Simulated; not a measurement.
# Structure of Sb₂Se₃

Antimonselite (Sb₂Se₃) in the orthorhombic space group Pnma, with a = 11.823 Å, b = 3.978 Å and c = 11.302 Å. The picture shows the structure after relaxing cell and atoms with PBEsol.

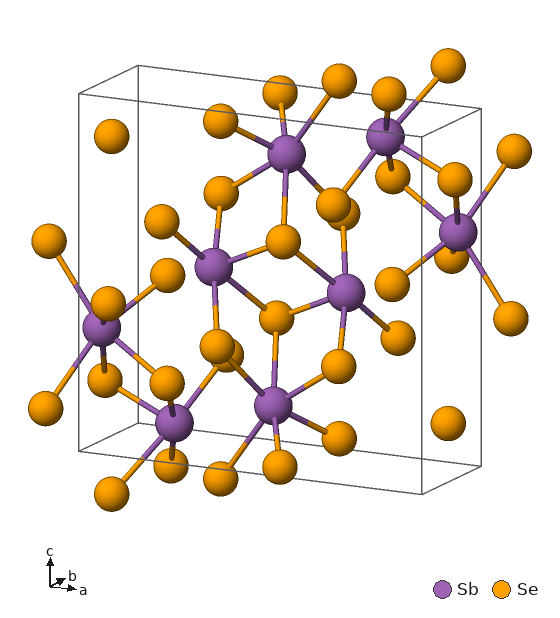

The frame is the conventional cell. Atoms beyond the cell are drawn where they complete the neighbours of those inside.

Of the 8 Sb atoms in the cell, 4 have six Se neighbours, three at 2.71 Å and three at 3.11 Å. The other 4 have five Se neighbours, three at 2.62–2.78 Å and two at 3.00 Å, at the corners of a distorted square pyramid. The bonds drawn link the atoms into layers; none run from one layer to the next.

The conventional cell holds 4 formula units in 531.5 Å³, which makes a density of 6.00 g/cm³.

Cost of the run (cell relaxation, PBEsol, Sb2Se3, 20 atoms, k-mesh 2×6×2, cutoff 420 eV): 7.5 s of wall time on 1 × NVIDIA GB200 with 16 threads of Arm Neoverse V2, shared host.
